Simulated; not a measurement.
# Phonon-limited resistivity of Ru (P6_3/mmc), part 2 of 3

The plan: relax Ru (P6_3/mmc), check its phonons, and, if the lattice is stable, compute its Eliashberg function and ρ(T).

DFT PBE, scalar-relativistic, plane waves, PAW; PAW set soft_1.

So far. Step 2 (Relaxation): The largest force is now zero by symmetry and the largest stress component 0.011 GPa. Step 3 (Tight relaxation): The largest force is now zero by symmetry and the largest stress component 0.0012 GPa, small enough for phonons. The relaxed cell has a = 2.719, c = 4.296 Å (conventional setting).

### 4. Coupling and resistivity: q 3×3×2, k 9×9×6, scattering 18×18×8

Phonons, couplings and the Boltzmann equation in one run.

File input.yaml:

```yaml
crystal:
  lattice:
    - [2.7194809999, 0.0, 0.0]
    - [-1.3597405, 2.355139631, 0.0]
    - [0.0, 0.0, 4.2964067716]
  atoms:
    - { symbol: Ru, position: [0.3333333333, 0.6666666667, 0.25] }
    - { symbol: Ru, position: [0.6666666667, 0.3333333333, 0.75] }
kpoints:
  mp_grid: { grid: [9, 9, 6] }
hamiltonian:
  xc: pbe
  pseudopotentials: { kind: paw, paw: { folder: soft_1 } }
scf:
  occupations: { method: methfessel_paxton, width: 0.2 }
output:
  eigenvalues: true
phonons:
  method: dfpt
  qmesh: [3, 3, 2]
  temperatures: { t_max: 1000, t_step: 50 }
  qpath:
    path:
      - [[0.0, 0.0, 0.0], [0.5, 0.0, 0.0], [0.33333333, 0.33333333, 0.0], [0.0, 0.0, 0.0], [0.0, 0.0, 0.5], [0.5, 0.0, 0.5], [0.33333333, 0.33333333, 0.5], [0.0, 0.0, 0.5]]
      - [[0.5, 0.0, 0.5], [0.5, 0.0, 0.0]]
    npoints: 6
  electrical_resistivity:
    mesh: [18, 18, 8]
    temperatures: [20.0, 50.0, 80.0, 100.0, 150.0, 200.0, 273.0, 300.0, 400.0, 500.0, 600.0, 800.0]
  superconductivity: { mesh: [18, 18, 8] }
```

Command:

```bash
$ dft run input.yaml --threads 16 --pin off --max-ram 92160MiB --backend cuda --events-out ev --progress --plain --runs-dir out --max-vram 78GiB
```

Numbers of over 12 decimals in the logs are rounded to 6 here.

What it wrote:

```text
[...]
Crystal: 2 atoms, lattice volume = 27.517 Å³
Basis set: ecut = 420 eV, 537 PW (Γ), exchange–correlation on 40×40×60 points (8 copies of the dense FFT grid, shifted against one another)
Bands: 20, of which v1, the nominal top of the filled ones, is band 16 counted from 1 (15 counted from 0)
Symmetry: 24 space group operations
k-points: 48 of 486
[...]
SCF iter   1: F=—  HF=-11758.741235 eV  |F-HF|=—  |Δ(HF+E_count)|=         —  Δρ=1.21e-1  dr2=3.94e0  ethr=3.10e-3  ⟨swp⟩=4.9  Hψ=8374  notcnv=0
automatic band count: the SCF goes on with 24 bands, as 20 were too few: they end inside the smearing window of the response
[...]
SCF iter   2: F=—  HF=-11757.521432 eV  |F-HF|=—  |Δ(HF+E_count)|=    1.22e0  S|Δr|=    0.00e0  Δρ=3.00e-2  dr2=1.57e-1  ethr=3.10e-3  ⟨swp⟩=2.4  Hψ=2488  notcnv=0  defer=48
[...]
SCF iter   9: F=-11757.482602 eV  HF=-11757.482602 eV  |F-HF|=3.64e-12  |Δ(HF+E_count)|=  2.55e-11  S|Δr|=    0.00e0  Δρ=9.08e-8  dr2=4.46e-13  ethr=1.00e-12  ⟨swp⟩=6.8  Hψ=4353  notcnv=0
SCF 1 converged in 9 iterations: F = -11757.482602 eV  dr2 = 4.46e-13
[...]
NSCF: frozen V_eff on 48 k-points, pencils in batches of 32, up to order 96
[...]
NSCF: frozen V_eff on 48 k-points
[...]
DFPT response loops at q = (0, 0, 0) (fractional): preconditioner auto → Kerker (q_TF=auto, 2.798 Å⁻¹) (partly filled bands, converged f_vac=0.000); β = 1.00, the filter's whole step (`scf.mixing.beta` (0.50) is not read by the response loops under this deck's `scf.mixing.preconditioner`; to damp them name `kerker` or `kerker_dos`, under which they read `scf.mixing.beta`, and type it under 1.00, their step now; both keys bind the ground state too); Anderson in place of MSR1; while a model of the screening serves, it and β = 1 on shorter waves in the place of filter and β
[...]
Bands: 24, of which v1, the nominal top of the filled ones, is band 16 counted from 1 (15 counted from 0)
[...]
SCF iter   1: F=—  HF=-11758.741235 eV  |F-HF|=—  |Δ(HF+E_count)|=         —  Δρ=1.21e-1  dr2=3.94e0  ethr=3.10e-3  ⟨swp⟩=4.9  Hψ=4735  notcnv=0
[...]
SCF iter   3: F=—  HF=-11757.484230 eV  |F-HF|=—  |Δ(HF+E_count)|=   3.72e-2  S|Δr|=    0.00e0  Δρ=9.20e-3  dr2=9.34e-3  ethr=4.90e-4  ⟨swp⟩=1.0  Hψ=1536  notcnv=0  defer=48
[...]
SCF 2 converged in 9 iterations: F = -11757.482602 eV  dr2 = 4.36e-13
[...]
SCF converged after 9 iterations
[...]
mean free path at 50 K (of a tensor a third of its trace): 597 nm by what each carries, 446 by the Fermi surface alone
  Hall coefficient in a weak field at 50 K (a third of the trace): 1.625e-10 m³/C (as a tensor it moves by 25.3 % between the two finest meshes); by each state's relaxation time: 1.638e-10 m³/C; by a constant relaxation time: 9.326e-11 m³/C
[...]
the resistivity times a path that all electrons share, by the Fermi surface of the deck's mesh alone (a third of the trace): 4.824e-16 Ω·m²
  not converged in the mesh (λ; λ_tr; the resistivity at 20 K by 26.35 %; the resistivity at 50 K by 15.29 %; the resistivity at 80 K by 14.52 %; the resistivity at 100 K by 14.32 %; the resistivity at 150 K by 14.27 %; the resistivity at 200 K by 14.26 %; the resistivity at 273 K by 14.16 %; the resistivity at 300 K by 14.11 %; the resistivity at 400 K by 13.93 %; the resistivity at 500 K by 13.80 %; the resistivity [...]
  vibrations of 18 cells: unjudged by the run; compare a larger repeat
  the changes of the potential over all sites missed a rigid shift's by 0.00 % (the site terms' by 0.00 %)
  at the force constants' own smearing the fine mesh and the k-points of their solves give squared frequencies that differ by 23.2 % of the larger at the most, at (0.3333, 0.3333, 0)
--- Superconductivity: potentials and phonons of a 3×3×2 supercell ---
           mesh         λ    ħω_log (meV)  μ* declared at (meV)
        18×18×8    0.4582          23.029               23.934
          9×9×4    0.4683          23.014               23.893
  λ by the species' shares of the modes' patterns: Ru 0.4582
  with the Fermi level up to 31.9 meV (the hardest mode) off, states and modes as they are: density of states 0.8249 to 0.8307 /eV of one spin and cell, λ 0.4560 to 0.4621
  transition temperature on the deck's mesh (K), isotropic and anisotropic, restricted to the Fermi surface (FSR) and over the full bandwidth (FBW), and the last with the density of states resolved in a narrower window:
        μ*   McMillan   Allen–Dynes      iso. FSR      iso. FBW    aniso. FSR    aniso. FBW  narrow window
      0.08      3.127         3.185         3.046         3.046         3.185         3.185          3.186
      0.10      2.243         2.281         2.131         2.131         2.258         2.258          2.259
      0.12      1.521         1.545         1.409         1.409         1.521         1.521          1.522
      0.13      1.221         1.240         1.117         1.117         1.221         1.221          1.221
      0.14      0.960         0.974         0.868         0.869         0.963         0.963          0.963
      0.16      0.552         0.560         0.489         0.490         0.564         0.564          0.564
      0.20      0.120         0.121         0.105         0.105         0.140         0.141          0.140
  isotope coefficients −∂ln Tc/∂ln M under μ* = 0.13, the force constants as they are, of the isotropic transitions restricted to the Fermi surface and over the full bandwidth: Ru 0.296 and 0.296
  gaps at the Fermi level over the full bandwidth under μ* = 0.1, 0.564 K: 0.136 to 0.413 meV
[...]
not converged in the mesh (λ, the transition temperature): between neighbouring meshes, the two finest first, λ moves by 2.19 % and the anisotropic transition temperature over the full bandwidth at μ* = 0.13 by 12.42 %; converged means that the two finest part by at most 2.00 % and 5.00 %
  vibrations of 18 cells: unjudged by the run; compare a larger repeat
[...]
```

It took 43 s on 1 × NVIDIA GB200 with 16 threads of Arm Neoverse V2, shared host; peak memory 3.1 GiB.

Numbers from this step:

| Property | Result |
| --- | --- |
| zero-point energy | 0.07401 eV/cell |
| share of imaginary modes in the plain interpolation between solved wavevectors | 0 |
| highest frequency, solved or plainly interpolated | 272.6 cm⁻¹ |
| Debye temperature (second moment) | 379 K |
| resistivity at 300 K | 6.97 μΩ cm, mean of the axes |
| coupling constant λ | 0.4582 |
| density of states at the Fermi level | 0.8263 states/eV a spin and cell |
| log mean phonon energy ħω_log | 23.03 meV |
| transport coupling constant λ_tr | 0.4882, 0.4882, 0.445 (xx, yy, zz) |
| Drude plasma energy | 8.175, 8.175, 9.329 eV (xx, yy, zz) |
| resistivity times mean free path | 5.309, 5.309, 3.856 × 10⁻¹⁶ Ω m² (xx, yy, zz) |
| second-moment phonon energy ħω₂ | 23.93 meV |
| coupling λ by branch | 0.0881, 0.0836, 0.0839, 0.0715, 0.0696, 0.0614 (branches by rank of frequency) |

The Eliashberg function α²F has structure finer than the step of the table below, so its rows give means over 2 meV, whole bins alone (the curve runs from 0.124 to 31.7 meV). Peaks (meV: height): α²F 20.3: 0.472, 22.3: 0.476, 25.8: 0.543, 30.0: 0.540; α²F tr 20.3: 0.511, 22.3: 0.539, 25.8: 0.558, 30.0: 0.559.

Table of Eliashberg function α²F by phonon energy; means over each step:

```csv
phonon energy (meV),α²F,α²F tr
2,3.4e-6,0
4,2.3e-4,5.4e-5
6,9.9e-4,3.3e-4
8,0.00236,0.00111
10,0.00447,0.00265
12,0.00762,0.00490
14,0.0140,0.00972
16,0.0499,0.0460
18,0.217,0.221
20,0.402,0.430
22,0.347,0.380
24,0.356,0.371
26,0.485,0.499
28,0.309,0.324
30,0.441,0.452
```

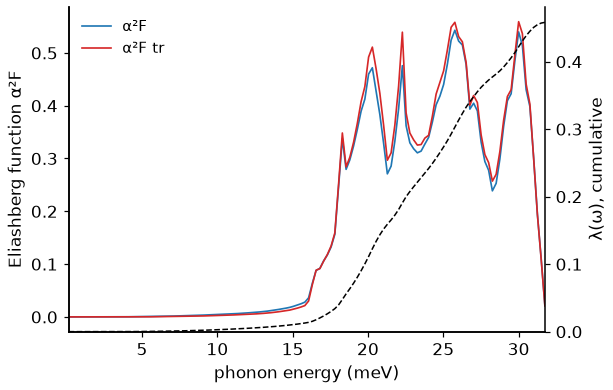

Eliashberg function α²F against phonon energy. The dashed line is the running λ.

Resistivity, by row:

```
T (K)  ρ_xx (μΩ cm)     ρ_yy     ρ_zz  ρ by Ziman's lowest order, mean  ρ by relaxation times, mean  within 2 % of the coarser mesh
   20       4.38e-4  4.38e-4  4.54e-4                          9.60e-4                      7.79e-4                              no
   50        0.1153   0.1153  0.09269                           0.1949                       0.1133                              no
   80        0.7074   0.7074   0.5396                           0.8823                       0.6507                              no
  100         1.313    1.313   0.9802                            1.472                        1.183                              no
  150         2.998    2.998    2.185                            3.018                        2.647                              no
  200         4.631    4.631    3.352                            4.525                        4.069                              no
  273         6.879    6.879    4.963                            6.639                        6.033                              no
  300         7.684    7.684    5.542                            7.403                        6.737                              no
  400          10.6     10.6    7.639                            10.18                        9.287                              no
  500         13.45    13.45    9.694                            12.91                        11.78                              no
  600         16.27    16.27    11.73                             15.6                        14.25                              no
  800         21.86    21.86    15.76                            20.94                        19.14                              no
```

By its own test the run is not converged in the mesh. λ = 0.458 and 6.97 μΩ cm at 300 K. The run's own test puts 14 % between its two finest meshes on the component of the resistivity at 300 K that moves most, so it is not converged.

### 5. Coupling and resistivity: q 3×3×2, k 12×12×6, scattering 24×24×12

The next rung changes the k mesh of the density and its response; the scattering mesh, which samples the Fermi surface.

input.yaml: that of step 4 with these lines changed.

```diff
@@ -9,3 +9,3 @@
 kpoints:
-  mp_grid: { grid: [9, 9, 6] }
+  mp_grid: { grid: [12, 12, 6] }
 hamiltonian:
@@ -27,4 +27,4 @@
   electrical_resistivity:
-    mesh: [18, 18, 8]
+    mesh: [24, 24, 12]
     temperatures: [20.0, 50.0, 80.0, 100.0, 150.0, 200.0, 273.0, 300.0, 400.0, 500.0, 600.0, 800.0]
-  superconductivity: { mesh: [18, 18, 8] }
+  superconductivity: { mesh: [24, 24, 12] }
```

What it wrote:

```text
[...]
Crystal: 2 atoms, lattice volume = 27.517 Å³
Basis set: ecut = 420 eV, 537 PW (Γ), exchange–correlation on 40×40×60 points (8 copies of the dense FFT grid, shifted against one another)
Bands: 20, of which v1, the nominal top of the filled ones, is band 16 counted from 1 (15 counted from 0)
Symmetry: 24 space group operations
k-points: 76 of 864
[...]
0.16      0.658         0.667         0.583         0.582         0.658         0.657          0.657
      0.20      0.158         0.160         0.137         0.137         0.175         0.175          0.175
[...]
not converged in the mesh (the transition temperature): between neighbouring meshes, the two finest first, λ moves by 1.31 % and 9.37 % and the anisotropic transition temperature over the full bandwidth at μ* = 0.13 by 6.75 % and 61.96 %; converged means that the two finest part by at most 2.00 % and 5.00 %
  vibrations of 18 cells: unjudged by the run; compare a larger repeat
[...]
[key lines of the parts left out:]
SCF converged after 9 iterations
```

Wall time 72 s (1 × NVIDIA GB200 with 16 threads); peak memory 4.9 GiB; 13 min of CPU time.

Numbers from this step:

| Quantity | Value |
| --- | --- |
| zero-point energy | 0.07258 eV/cell |
| highest frequency, solved or plainly interpolated | 268.2 cm⁻¹ |
| Debye temperature (second moment) | 371 K |
| resistivity at 300 K | 6.968 μΩ cm, mean of the axes |
| coupling constant λ | 0.4687 |
| density of states at the Fermi level | 0.8439 states/eV a spin and cell |
| transport coupling constant λ_tr | 0.5027, 0.5027, 0.4618 (xx, yy, zz) |
| Drude plasma energy | 8.368, 8.368, 9.294 eV (xx, yy, zz) |
| resistivity times mean free path | 5.112, 5.112, 3.834 × 10⁻¹⁶ Ω m² (xx, yy, zz) |
| coupling λ by branch | 0.0899, 0.0852, 0.0874, 0.0729, 0.0697, 0.0637 (branches by rank of frequency) |

Phonon-limited, linearised Boltzmann equation on a 24x24x12 mesh. Table of resistivity by temperature; values in μΩ cm:

```csv
temperature (K),along x,along z
20,4.2e-4,4.7e-4
50,0.112,0.0960
80,0.693,0.563
100,1.29,1.02
150,2.95,2.28
200,4.56,3.49
273,6.78,5.16
300,7.58,5.75
400,10.4,7.91
500,13.3,10.0
600,16.1,12.1
800,21.6,16.2
```

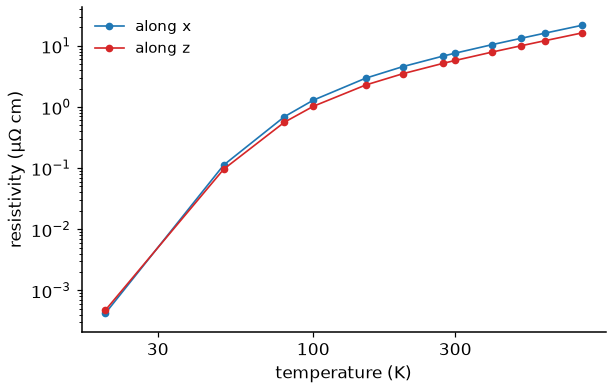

Resistivity, plotted against temperature.

By its own test the run is not converged in the mesh. λ = 0.469 and 6.97 μΩ cm at 300 K, against 0.458 and 6.97 in the run with q 3×3×2, k 9×9×6, scattering 18×18×8 (+2.3 % and -0.0 %).

### 6. Electron–phonon run: q 6×6×3, k 18×18×9, scattering 24×24×12

The next rung changes the q mesh, which sets the reach of the force constants and couplings; the k mesh of the density and its response.

input.yaml: that of step 5 with these lines changed.

```diff
@@ -9,3 +9,3 @@
 kpoints:
-  mp_grid: { grid: [12, 12, 6] }
+  mp_grid: { grid: [18, 18, 9] }
 hamiltonian:
@@ -19,3 +19,3 @@
   method: dfpt
-  qmesh: [3, 3, 2]
+  qmesh: [6, 6, 3]
   temperatures: { t_max: 1000, t_step: 50 }
```

What it wrote:

```text
[...]
Crystal: 2 atoms, lattice volume = 27.517 Å³
Basis set: ecut = 420 eV, 537 PW (Γ), exchange–correlation on 40×40×60 points (8 copies of the dense FFT grid, shifted against one another)
Bands: 20, of which v1, the nominal top of the filled ones, is band 16 counted from 1 (15 counted from 0)
Symmetry: 24 space group operations
k-points: 185 of 2916
[...]
0.12      1.599         1.625         1.482         1.481         1.582         1.580          1.580
      0.13      1.289         1.309         1.180         1.179         1.272         1.271          1.271
      0.14      1.019         1.034         0.922         0.921         1.006         1.004          1.005
      0.16      0.593         0.601         0.525         0.524         0.592         0.591          0.591
      0.20      0.134         0.135         0.117         0.116         0.149         0.148          0.148
[...]
vibrations of 108 cells: unjudged by the run; compare a larger repeat
[...]
[key lines of the parts left out:]
SCF converged after 8 iterations
```

The job ended after 1.8 min (1 × NVIDIA GB200 with 16 threads; peak memory 7.4 GiB; 16 min of CPU time).

Numbers from this step:

```
zero-point energy                                 : 0.07158 eV/cell
highest frequency, solved or plainly interpolated : 260.0 cm⁻¹
Debye temperature (second moment)                 : 365 K
resistivity at 300 K                              : 6.872 μΩ cm, mean of the axes
coupling constant λ                               : 0.4622
density of states at the Fermi level              : 0.8429 states/eV a spin and cell
log mean phonon energy ħω_log                     : 23.13 meV
transport coupling constant λ_tr                  : 0.4938, 0.4938, 0.4579 (xx, yy, zz)
Drude plasma energy                               : 8.365, 8.365, 9.294 eV (xx, yy, zz)
resistivity times mean free path                  : 5.117, 5.117, 3.836 × 10⁻¹⁶ Ω m² (xx, yy, zz)
second-moment phonon energy ħω₂                   : 24.02 meV
coupling λ by branch                              : 0.0882, 0.0842, 0.0866, 0.072, 0.068, 0.0631 (branches by rank of frequency)
```

Resistivity, by row:

| T (K) | ρ_xx (μΩ cm) | ρ_yy | ρ_zz | ρ by Ziman's lowest order, mean | ρ by relaxation times, mean | within 2 % of the coarser mesh |
| --- | --- | --- | --- | --- | --- | --- |
| 20 | 4.01e-4 | 4.01e-4 | 4.37e-4 | 8.98e-4 | 7.86e-4 | no |
| 50 | 0.1086 | 0.1086 | 0.0938 | 0.1886 | 0.1089 | no |
| 80 | 0.6759 | 0.6759 | 0.5539 | 0.8611 | 0.6325 | no |
| 100 | 1.261 | 1.261 | 1.01 | 1.44 | 1.153 | no |
| 150 | 2.898 | 2.898 | 2.256 | 2.958 | 2.592 | no |
| 200 | 4.487 | 4.487 | 3.456 | 4.437 | 3.99 | no |
| 273 | 6.675 | 6.675 | 5.107 | 6.511 | 5.919 | no |
| 300 | 7.459 | 7.459 | 5.698 | 7.26 | 6.61 | no |
| 400 | 10.3 | 10.3 | 7.831 | 9.984 | 9.113 | no |
| 500 | 13.07 | 13.07 | 9.917 | 12.66 | 11.57 | no |
| 600 | 15.83 | 15.83 | 11.98 | 15.31 | 13.99 | no |
| 800 | 21.3 | 21.3 | 16.05 | 20.58 | 18.81 | no |

By its own test the run is not converged in the mesh. λ = 0.462 and 6.87 μΩ cm at 300 K, against 0.469 and 6.97 in the run with q 3×3×2, k 12×12×6, scattering 24×24×12 (-1.4 % and -1.4 %). The run's own test puts 12 % between its two finest meshes on the component of the resistivity at 300 K that moves most, more than that change; on the next coarser mesh the mean ρ changes by -1.2 % between the two runs, against -1.4 % on the finest.

### 7. Resistivity: q 6×6×3, k 24×24×12, scattering 36×36×16

The next rung changes the k mesh of the density and its response; the scattering mesh, which samples the Fermi surface.

input.yaml: that of step 6 with these lines changed.

```diff
@@ -9,3 +9,3 @@
 kpoints:
-  mp_grid: { grid: [18, 18, 9] }
+  mp_grid: { grid: [24, 24, 12] }
 hamiltonian:
@@ -27,4 +27,4 @@
   electrical_resistivity:
-    mesh: [24, 24, 12]
+    mesh: [36, 36, 16]
     temperatures: [20.0, 50.0, 80.0, 100.0, 150.0, 200.0, 273.0, 300.0, 400.0, 500.0, 600.0, 800.0]
-  superconductivity: { mesh: [24, 24, 12] }
+  superconductivity: { mesh: [36, 36, 16] }
```

What it wrote:

```text
[...]
Crystal: 2 atoms, lattice volume = 27.517 Å³
Basis set: ecut = 420 eV, 537 PW (Γ), exchange–correlation on 40×40×60 points (8 copies of the dense FFT grid, shifted against one another)
Bands: 20, of which v1, the nominal top of the filled ones, is band 16 counted from 1 (15 counted from 0)
Symmetry: 24 space group operations
k-points: 427 of 6912
[...]
0.12      1.496         1.520         1.386         1.385         1.483         1.481          1.481
      0.13      1.199         1.217         1.096         1.096         1.186         1.184          1.184
      0.14      0.941         0.955         0.850         0.850         0.932         0.931          0.931
      0.16      0.538         0.545         0.476         0.476         0.540         0.540          0.540
      0.20      0.115         0.116         0.100         0.100         0.130         0.130          0.130
[...]
vibrations of 108 cells: unjudged by the run; compare a larger repeat
[...]
[key lines of the parts left out:]
SCF converged after 8 iterations
```

It took 4.3 min on 1 × NVIDIA GB200 with 16 threads; peak memory 18 GiB.

Numbers from this step:

| Item | Value |
| --- | --- |
| zero-point energy | 0.07143 eV/cell |
| highest frequency, solved or plainly interpolated | 258 cm⁻¹ |
| Debye temperature (second moment) | 364 K |
| resistivity at 300 K | 6.867 μΩ cm, mean of the axes |
| coupling constant λ | 0.4566 |
| density of states at the Fermi level | 0.8258 states/eV a spin and cell |
| log mean phonon energy ħω_log | 23.1 meV |
| transport coupling constant λ_tr | 0.4842, 0.4842, 0.4564 (xx, yy, zz) |
| Drude plasma energy | 8.269, 8.269, 9.29 eV (xx, yy, zz) |
| resistivity times mean free path | 5.253, 5.253, 3.841 × 10⁻¹⁶ Ω m² (xx, yy, zz) |
| second-moment phonon energy ħω₂ | 24.00 meV |
| coupling λ by branch | 0.0863, 0.0837, 0.0864, 0.0713, 0.0671, 0.0618 (branches by rank of frequency) |

By its own test the run is not converged in the mesh. λ = 0.457 and 6.87 μΩ cm at 300 K, against 0.462 and 6.87 in the run with q 6×6×3, k 18×18×9, scattering 24×24×12 (-1.2 % and -0.1 %).

(Continued in part 3 of 3.)

[Logs are printed without paths, hosts, clocks, repeated set-up lines and the standing remarks that a program may print on its own settings, such as how far it seeks lower states.]

[Hosts, paths, dates, database ids (printed as entryN), source tags and the programs' standing remarks are cut or masked in the printed files.]
